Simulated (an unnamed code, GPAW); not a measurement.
# HgIBr (model structure): what the settings do to the optical spectrum

How far do the settings move the optical read-outs of HgIBr (model structure)? The cell was made here by substitution or stacking, whether or not such a phase is known. The cell is first relaxed with the unnamed code.

Main program and level: GPAW 26.7.0; DFT, PBE, plane-wave PAW (GPAW data sets), scalar-relativistic, RPA, optical limit.

## (1) The starting structure

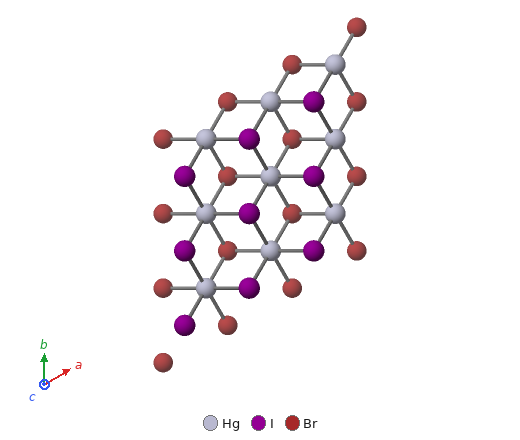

The cell as given, from above (mercury light grey, iodine purple, bromine red). 3×3×1 cells are drawn. Bonds to atoms that aren't drawn are left out. Some periodic images of atoms are drawn too.

The cell holds 3 atoms: 1 Hg, 1 I and 1 Br. Cell: a = 4.063 Å, b = 4.063 Å, c = 30.143 Å, α = 90.0°, β = 90.0°, γ = 60.0°. All Cd replaced by Hg in a single layer of CdIBr. Vacuum lies along c. The height across the vacuum is the one that the program set for its solve, not the one typed.

Structure file:

```cif
data_structure
_symmetry_space_group_name_H-M 'P 1'
_symmetry_Int_Tables_number 1
_cell_length_a 4.0633
_cell_length_b 4.0633
_cell_length_c 30.1431
_cell_angle_alpha 90.000
_cell_angle_beta 90.000
_cell_angle_gamma 60.000
_cell_volume 430.99
loop_
_atom_site_label
_atom_site_type_symbol
_atom_site_fract_x
_atom_site_fract_y
_atom_site_fract_z
_atom_site_occupancy
Hg1 Hg 0.66667 0.66667 0.31566 1
I2 I 0.33333 0.33333 0.37207 1
Br3 Br 0.00000 0.00000 0.26685 1
```

## (2) Relaxation

Spectra hang on bond lengths, so the cell is first brought to its minimum.

This step: DFT, PBE, plane-wave PAW, default files, scalar-relativistic, relaxation (unnamed code).

File input.yaml:

```yaml
crystal:
  lattice:
    - [4.0632529892, 2.9e-09, 0.0]
    - [2.0316264921, 3.5188803121, 0.0]
    - [0.0, 0.0, 19.25888555]
  atoms:
    - { symbol: Hg, position: [0.6666666667, 0.6666666667, 0.49405266] }
    - { symbol: I, position: [0.3333333333, 0.3333333333, 0.58233993] }
    - { symbol: Br, position: [0.0, 0.0, 0.41766007] }
  periodic: [true, true, false]
kpoints:
  mp_grid: { grid: [6, 6, 1] }
scf:
  occupations: { method: fermi_dirac, width: 0.05 }
hamiltonian:
  xc: pbe
output:
  forces: true
  stress: true
relax:
  f_tol: 0.02
  max_steps: 50
  cell: {}
```

Run with:

```sh
$ dft run input.yaml --threads 1 --pin off --max-ram 4096MiB --backend cpu --events-out ev --progress --plain --runs-dir out
```

Numbers of over 12 decimals in the logs are rounded to 6 here.

Log:

```text
[...]
F+E_penalty+E_count = -24110.50162346 eV   max|allowed force component| = 3.903e-3 eV/Å   (the final SCF, on the basis selected at the relaxed cell)
  cell:  # Å, volume = 476.1703 Å³
    - [4.270924, 3.0412551538980485e-9, 0]
    - [2.135462, 3.698729, 0]
    - [0, 0, 30.143101]
  atoms:
    - { symbol: Hg, position: [0.666667, 0.666667, 0.315736] }
    - { symbol: I, position: [0.333333, 0.333333, 0.374243] }
    - { symbol: Br, position: [-1.857304987638397e-18, 0, 0.264594] }
[key lines of the parts left out:]
SCF converged after 10 iterations
Free energy (F): -24110.501623 eV
Fermi energy:    -5.593703 eV
P = ½ c Tr σ = -0.0027 N/m
```

Run time: 49 s. Hardware: 1 thread of Arm Neoverse V1, shared host; peak memory 0.55 GiB.

With the open boundary the program solves in a cell lengthened to 30.1 Å along the normal; volumes below are of that cell.

Relaxation path:

| step | energy less that of the first step (eV) | largest force component (eV/Å) | volume (Å³) |
| --- | --- | --- | --- |
| 1 | 0.0000 | 0.9790 | 430.99 |
| 2 | -0.1794 | 0.2393 | 442.49 |
| 3 | -0.1960 | 0.0424 | 444.75 |
| 4 | -0.2220 | 0.0334 | 459.58 |
| 5 | -0.2313 | 0.0144 | 474.58 |
| 6 | -0.2314 | 0.0041 | 476.17 |
| 7* | -0.2325 | 0.0039 | 476.17 |

Relaxation steps marked * repeat the geometry before them on a plane-wave basis chosen anew for their cell, so energy and pressure can jump there.

The run keeps the 6 symmetry operations that it works with, so distortions that break them were not tested.

| cell as run | before | after | change |
| --- | --- | --- | --- |
| a (Å) | 4.063 | 4.271 | +5.1 % |
| b (Å) | 4.063 | 4.271 | +5.1 % |

The atoms that moved most (Å, along periodic axes as changes of fractional coordinates times the final cell, across vacuum about the mean position):

```csv
atom,dx,dy,dz,length
Br3,0.000,0.000,-0.068,0.068
I2,0.000,0.000,0.066,0.066
```

The relaxed structure:

```xyz
3
Lattice="4.2709 0.0000 0.0000 2.1355 3.6987 0.0000 0.0000 0.0000 30.1431" Properties=species:S:1:pos:R:3
Hg    4.2709    2.4658    9.5173
I     2.1355    1.2329   11.2808
Br    0.0000    0.0000    7.9757
```

The relaxation ends with a largest force component of 0.0039 eV/Å.

## (3) Ground state

First the ground state: is it a metal or has it a gap?

This step: DFT, PBE, plane-wave PAW (GPAW data sets), scalar-relativistic, ground state (GPAW 26.7.0).

The cell differs from the one that the last finished run ended in (c 30.143 → 19.259 Å).

File gs.py:

```python
from ase import Atoms
from ase.dft.bandgap import bandgap
from gpaw import GPAW, PW, FermiDirac

atoms = Atoms(['Hg', 'I', 'Br'],
              cell=[[4.270924153411, 0.000000003001, 0.000000000000],
                    [2.135462074106, 3.698728815991, 0.000000000000],
                    [0.000000000000, 0.000000000000, 19.258885550000]],
              scaled_positions=[[0.666666666667, 0.666666666667, 0.494236715600],
                                [0.333333333333, 0.333333333333, 0.585808098600],
                                [1.000000000000, 0.000000000000, 0.414191901400]],
              pbc=[True, True, False])
atoms.calc = GPAW(mode=PW(500), xc='PBE', kpts={'size': (6, 6, 1), 'gamma': True},
                  occupations=FermiDirac(0.05), maxiter=150, txt='gs.txt')
print('energy (eV)', atoms.get_potential_energy())
print('Fermi level (eV)', atoms.calc.get_fermi_level())
print('valence electrons', atoms.calc.get_number_of_electrons())
print('gap (eV)', bandgap(atoms.calc, output=None)[0])
print('direct gap (eV)', bandgap(atoms.calc, direct=True, output=None)[0])
atoms.calc.write('gs.gpw')
```

Run with:

```sh
$ OMP_NUM_THREADS=1 python gs.py
```

Log:

```text
__  _  _
 | _ |_)|_||  |
 |__||  | ||/\| - 26.7.0

Versions:
  Python: 3.12.14
  ASE:    3.29.0
  Numpy:  2.5.5
  Scipy:  1.18.1
  Libxc:  7.0.0

Input parameters:
  mode=PW(ecut=500.0),
  kpts=MonkhorstPack(size=(6, 6, 1), gamma=True),
  maxiter=150,
  occupations=Occupations(name='fermi-dirac', width=0.05, fixmagmom=False),
  xc=XC(name='PBE')

Diagonalizing LCAO Hamiltonian
Converting LCAO to pw mode

        I

[...]
|          9 |        -9.145 |     2.000 |
[...]
|         18 |         2.393 |     0.000 |
|         19 |         2.696 |     0.000 |

Gap: 1.738 eV
Transition (v -> c):
  (s=0, k=0, n=15, [0.00, 0.00, 0.00]) -> (s=0, k=0, n=16, [0.00, 0.00, 0.00])
No difference between direct/indirect transitions
vacuum-level: 2.925  # V

--- standard output ---
energy (eV) -5.087976
Fermi level (eV) -2.632087
valence electrons 32.0
gap (eV) 1.737692
direct gap (eV) 1.737692
[key lines of the parts left out:]
Converged in 17 steps
Free energy:      -5.087976
dipole moment: (-25.771822, -14.879368, 0.057057)  # |e|*Ang
```

Read-outs, printed or worked out from the files:

- energy: -5.088 eV
- Fermi energy: -2.632 eV
- gap on the k-mesh: 1.738 eV
- direct gap on the mesh: 1.738 eV
- electrons: 32

There is a gap, 1.74 eV on this mesh (points off the mesh can give less), so no carriers' term is needed.

## (4) Bands for the response

At the fixed density, many empty bands are solved on the mesh of the response, since the spectrum sums over them.

This step: DFT, PBE, plane-wave PAW (GPAW data sets), scalar-relativistic, bands at fixed density (GPAW 26.7.0).

File nscf.py:

```python
from ase.dft.bandgap import bandgap
from gpaw import GPAW, FermiDirac

calc = GPAW('gs.gpw').fixed_density(kpts={'size': (18, 18, 1), 'gamma': True}, nbands=67, convergence={'bands': 61},
                                    occupations=FermiDirac(0.001), txt='nscf.txt')
print('gap (eV)', bandgap(calc, output=None)[0])
print('direct gap (eV)', bandgap(calc, direct=True, output=None)[0])
print('top band over the Fermi level (eV)', min(calc.get_eigenvalues(kpt=k)[60] for k in range(len(calc.get_ibz_k_points()))) - calc.get_fermi_level())
calc.write('full.gpw', mode='all')
```

Run with:

```sh
$ OMP_NUM_THREADS=1 python nscf.py
```

Log:

```text
Diagonalizing LCAO Hamiltonian
Converting LCAO to pw mode
convergence criteria:
- Maximum integral of absolute [eigenst]ate change: 4e-08 eV^2 / valence electron
maximum number of iterations: 150

SCF iterations
|iter     |      energy | eigst |  dens |
|iter:   1||             | +3.57 |       |
|iter:   2||             | +2.14 |       |
|iter:   3||             | +1.14 |       |
[...]
|iter:  15||             | -6.95 |       |
|iter:  16||             | -7.34 |       |
|iter:  17||             | -7.64c|       |
SCF steps: 17
  __  _  _
 | _ |_)|_||  |
 |__||  | ||/\| - 26.7.0

Versions:
  Python: 3.12.14
  ASE:    3.29.0
  Numpy:  2.5.5
  Scipy:  1.18.1
  Libxc:  7.0.0

Input parameters:
  mode=PW(ecut=500.0),
  convergence={'bands': 61},
  gpts=array([ 24,  24, 100]),
  kpts=MonkhorstPack(size=(18, 18, 1), gamma=True),
  maxiter=150,
  nbands=67,
  occupations=Occupations(name='fermi-dirac', width=0.001, fixmagmom=False),
  parallel={},
  xc=XC(name='PBE')

--- standard output ---
gap (eV) 1.737692
direct gap (eV) 1.737692
top band over the Fermi level (eV) 17.422386
```

## (5) Dielectric function, RPA

Local fields let the induced charge screen the field inside the cell, which as a rule lowers ε, most along directions where the density is uneven.

This step: DFT, PBE, plane-wave PAW (GPAW data sets), scalar-relativistic, RPA, optical limit (GPAW 26.7.0).

File df.py:

```python
from gpaw.response.df import DielectricFunction

df = DielectricFunction('full.gpw', frequencies={'type': 'nonlinear', 'domega0': 0.03, 'omega2': 8},
                        ecut=50,
                        eta=0.2,
                        nbands=61,
                        truncation='2D',
                        txt='df.txt')
for direction in ['x', 'z']:
    df.get_polarizability(xc='RPA', direction=direction, filename=f'df_{direction}.csv')
```

Run with:

```sh
$ OMP_NUM_THREADS=1 python df.py
```

Log:

```text
Using integrator: PointIntegrator
NonLinearFrequencyDescriptor(from 0.000 to 82.780 eV, 523 points)
Nonperiodic BCs:  [False False  True]
Using integrator: PointIntegrator
NonLinearFrequencyDescriptor(from 0.000 to 82.780 eV, 523 points)
Nonperiodic BCs:  [False False  True]

Calculating chi0 body with:
    Ground state adapter containing:
    Number of spins: 1
    Number of kpoints: 324
    Number of irreducible kpoints: 37
    Number of completely occupied states: 16
    Number of partially occupied states: 16

    Linear response parametrization:
    q_c: [0.0, 0.0, 0.0]
[...]
Calculating chi0 optical extensions with:
    Ground state adapter containing:
    Number of spins: 1
    Number of kpoints: 324
    Number of irreducible kpoints: 37
    Number of completely occupied states: 16
    Number of partially occupied states: 16

    Linear response parametrization:
    Number of frequency points: 523
    Planewave cutoff: 50.0
    Number of bands: 61
    Number of planewaves: 257
    Broadening (eta): 0.2
Integrating chi0 head and wings.

Symmetries of q_c:
    Direct symmetries (Uq -> q): 6
    Indirect symmetries (TUq -> q): 6
In total 12 allowed symmetries.

37 groups of equivalent kpoints. 88.580247% reduction.

Integral kind: spectral function wings
```

Read-outs, printed or worked out from the files:

* static polarisability along x: 2.436 Å
* strongest absorbance peak: 5.537 eV
* peak absorbance: 9.508 %

The absorbance of the free sheet, E ∥ x has structure finer than the step of the table below, so its rows give means over 0.5 eV, whole bins alone (the curve runs from 0 to 15.0 eV). Peaks (eV: height): 3.64: 8.46, 5.51: 9.49, 7.67: 8.47, 9.42: 7.32.

Values under the direct gap are tails of Lorentzian lines. Table of absorbance of the free sheet, E ∥ x by photon energy; means over each step:

```
photon energy (eV)  absorbance of the free sheet, E ∥ x (%)
               0.5                                   0.0112
               1.0                                   0.0525
               1.5                                    0.213
               2.0                                    0.850
               2.5                                     1.97
               3.0                                     3.39
               3.5                                     6.96
               4.0                                     7.19
               4.5                                     6.86
               5.0                                     6.01
               5.5                                     8.66
               6.0                                     7.25
               6.5                                     6.88
               7.0                                     7.85
               7.5                                     8.35
               8.0                                     7.69
               8.5                                     5.77
               9.0                                     5.99
               9.5                                     7.07
              10.0                                     6.17
              10.5                                     5.65
              11.0                                     6.01
              11.5                                     5.38
              12.0                                     4.77
              12.5                                     4.86
              13.0                                     5.05
              13.5                                     4.98
              14.0                                     4.87
              14.5                                     4.40
```

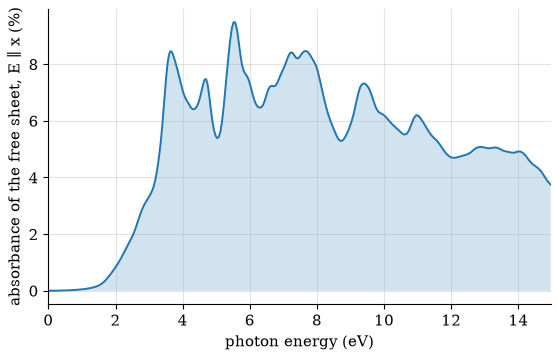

Absorbance of the free sheet, E ∥ x, plotted against photon energy.

## (6) Broadening, 0.3 eV

The broadening is typed; it stands in for lifetimes and for the finite mesh, and it sets peak heights.

Changes to df.py since step 5:

```diff
@@ -4,3 +4,3 @@
                         ecut=50,
-                        eta=0.2,
+                        eta=0.3,
                         nbands=61,
@@ -8,3 +8,3 @@
                         txt='df.txt')
-for direction in ['x', 'z']:
+for direction in ['x']:
     df.get_polarizability(xc='RPA', direction=direction, filename=f'df_{direction}.csv')
```

Run with:

```sh
$ OMP_NUM_THREADS=1 python df.py
```

Log:

```text
Using integrator: PointIntegrator
NonLinearFrequencyDescriptor(from 0.000 to 82.780 eV, 523 points)
Nonperiodic BCs:  [False False  True]
Using integrator: PointIntegrator
NonLinearFrequencyDescriptor(from 0.000 to 82.780 eV, 523 points)
Nonperiodic BCs:  [False False  True]

Calculating chi0 body with:
    Ground state adapter containing:
    Number of spins: 1
    Number of kpoints: 324
    Number of irreducible kpoints: 37
    Number of completely occupied states: 16
    Number of partially occupied states: 16

    Linear response parametrization:
    q_c: [0.0, 0.0, 0.0]
[...]
Calculating chi0 optical extensions with:
    Ground state adapter containing:
    Number of spins: 1
    Number of kpoints: 324
    Number of irreducible kpoints: 37
    Number of completely occupied states: 16
    Number of partially occupied states: 16

    Linear response parametrization:
    Number of frequency points: 523
    Planewave cutoff: 50.0
    Number of bands: 61
    Number of planewaves: 257
    Broadening (eta): 0.3
Integrating chi0 head and wings.

Symmetries of q_c:
    Direct symmetries (Uq -> q): 6
    Indirect symmetries (TUq -> q): 6
In total 12 allowed symmetries.

37 groups of equivalent kpoints. 88.580247% reduction.

Integral kind: spectral function wings
```

Numbers from this step:

| Item | Value |
| --- | --- |
| static polarisability along x | 2.429 Å |
| strongest absorbance peak | 5.556 eV |
| peak absorbance | 8.463 % |

The absorbance of the free sheet has structure finer than the step of the table below, so its rows give means over 1 eV, whole bins alone (the curve runs from 0 to 15.0 eV). Peaks (eV: height): base run 3.6: 8.46, 5.5: 9.49, 7.7: 8.47, 9.4: 7.32; broadening, 0.3 eV 3.7: 7.39, 5.6: 8.46, 7.6: 8.13, 9.4: 6.96.

The runs together. Table of absorbance of the free sheet by photon energy; means over each step:

```
photon energy (eV)  base run (%)  broadening, 0.3 eV (%)
                 1        0.0639                  0.0915
                 2         0.905                   0.946
                 3          3.70                    3.66
                 4          7.27                    6.87
                 5          6.89                    6.80
                 6          7.52                    7.40
                 7          7.79                    7.64
                 8          7.48                    7.35
                 9          6.16                    6.22
                10          6.24                    6.22
                11          5.79                    5.75
                12          4.88                    4.97
                13          5.02                    5.00
                14          4.80                    4.77
```

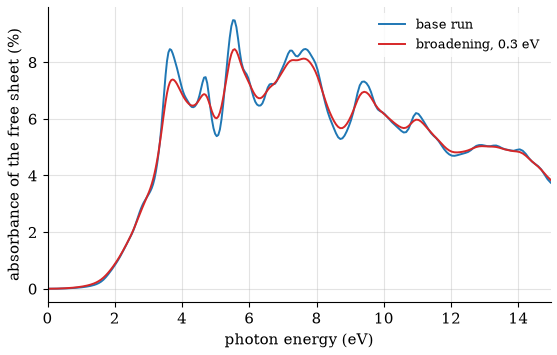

Absorbance of the free sheet, plotted against photon energy.

The static polarisability goes from 2.44 to 2.43 Å and the strongest peak goes from 5.54 to 5.56 eV.

## (7) Fewer bands

The geometry of step 5 again, with the band count changed.

How many empty bands does the window need?

Changes to df.py since step 6:

```diff
@@ -4,4 +4,4 @@
                         ecut=50,
-                        eta=0.3,
-                        nbands=61,
+                        eta=0.2,
+                        nbands=31,
                         truncation='2D',
```

Run with:

```sh
$ OMP_NUM_THREADS=1 python df.py
```

Log:

```text
Using integrator: PointIntegrator
NonLinearFrequencyDescriptor(from 0.000 to 74.322 eV, 512 points)
Nonperiodic BCs:  [False False  True]
Using integrator: PointIntegrator
NonLinearFrequencyDescriptor(from 0.000 to 74.322 eV, 512 points)
Nonperiodic BCs:  [False False  True]

Calculating chi0 body with:
    Ground state adapter containing:
    Number of spins: 1
    Number of kpoints: 324
    Number of irreducible kpoints: 37
    Number of completely occupied states: 16
    Number of partially occupied states: 16

    Linear response parametrization:
    q_c: [0.0, 0.0, 0.0]
[...]
Calculating chi0 optical extensions with:
    Ground state adapter containing:
    Number of spins: 1
    Number of kpoints: 324
    Number of irreducible kpoints: 37
    Number of completely occupied states: 16
    Number of partially occupied states: 16

    Linear response parametrization:
    Number of frequency points: 512
    Planewave cutoff: 50.0
    Number of bands: 31
    Number of planewaves: 257
    Broadening (eta): 0.2
Integrating chi0 head and wings.

Symmetries of q_c:
    Direct symmetries (Uq -> q): 6
    Indirect symmetries (TUq -> q): 6
In total 12 allowed symmetries.

37 groups of equivalent kpoints. 88.580247% reduction.

Integral kind: spectral function wings
```

This step gave:

* static polarisability along x: 2.390 Å
* strongest absorbance peak: 5.539 eV
* peak absorbance: 9.551 %

The runs together. The absorbance of the free sheet by photon energy; read off at these points:

```csv
photon energy (eV),base run (%),fewer bands (%)
0.0,0,0
1.0,0.0494,0.0488
2.0,0.833,0.819
3.0,3.32,3.29
3.6,8.36,8.22
4.0,7.08,7.02
4.7,7.47,7.59
5.0,5.44,5.53
5.5,9.42,9.46
6.0,7.31,7.36
7.0,7.84,-
7.7,8.45,-
8.0,7.84,-
9.0,5.88,-
9.4,7.32,-
10.0,6.19,-
11.0,6.18,-
12.0,4.71,-
13.0,5.06,-
14.0,4.91,-
```

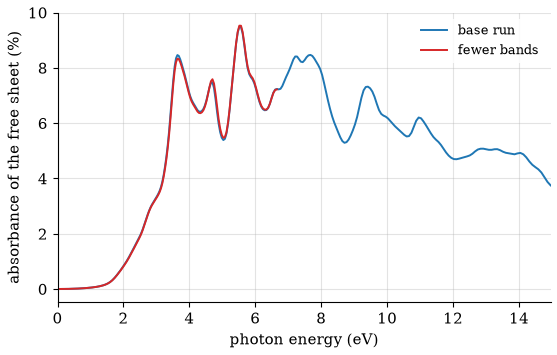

Absorbance of the free sheet against photon energy.

The static polarisability goes from 2.44 to 2.39 Å and the strongest peak stays at 5.54 eV.

(Continued in part 2 of 2.)

[Machine, clock and banner lines and Python warnings are left out of the logs.]

[Logs are printed without paths, hosts, clocks, repeated set-up lines and the standing remarks that a program may print on its own settings, such as how far it seeks lower states.]

[Hosts, paths, dates, database ids (printed as entryN), source tags and the programs' standing remarks are cut or masked in the printed files.]
